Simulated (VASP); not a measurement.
# Electronic density of states of AlFe by spin

AlFe, cubic, space group Pm3̄m (No. 221), with a = 2.818 Å. An LDA calculation by VASP (12 × 12 × 12 k-points). The cell was relaxed with LDA. Zero is the Fermi level. The minority spin is drawn to the left.

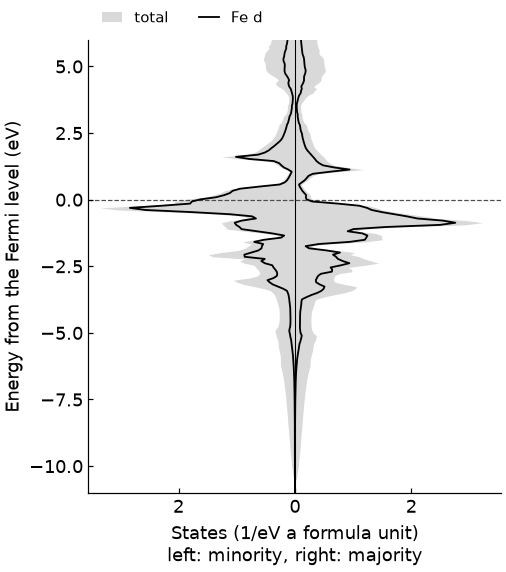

The majority spin holds 0.64 more electrons a formula unit than the minority spin, so the spin moment is 0.64 μB. At the Fermi level the majority spin has 0.30 and the minority spin 1.9 states per eV and formula unit, 6.3 times as many in the minority spin. Centres of the Fe d states: −0.6 eV for the majority spin and −0.2 eV for the minority spin, so exchange splits them by 0.4 eV. LDA tends to exaggerate the moments of weak itinerant magnets. Of the few simple magnetic orders tried, parallel moments have the lowest energy. That alone doesn't make AlFe a ferromagnet, since spirals and orders with longer periods weren't among them. The curves by orbital count only what lies inside spheres round the atoms.

Run time: 16 s on 4 MPI ranks of AMD EPYC 7R43 (Zen 3), shared host (VASP, SCF and DOS, LDA, spin-polarised, AlFe, 2 atoms, k-mesh 12×12×12, cutoff 400 eV).
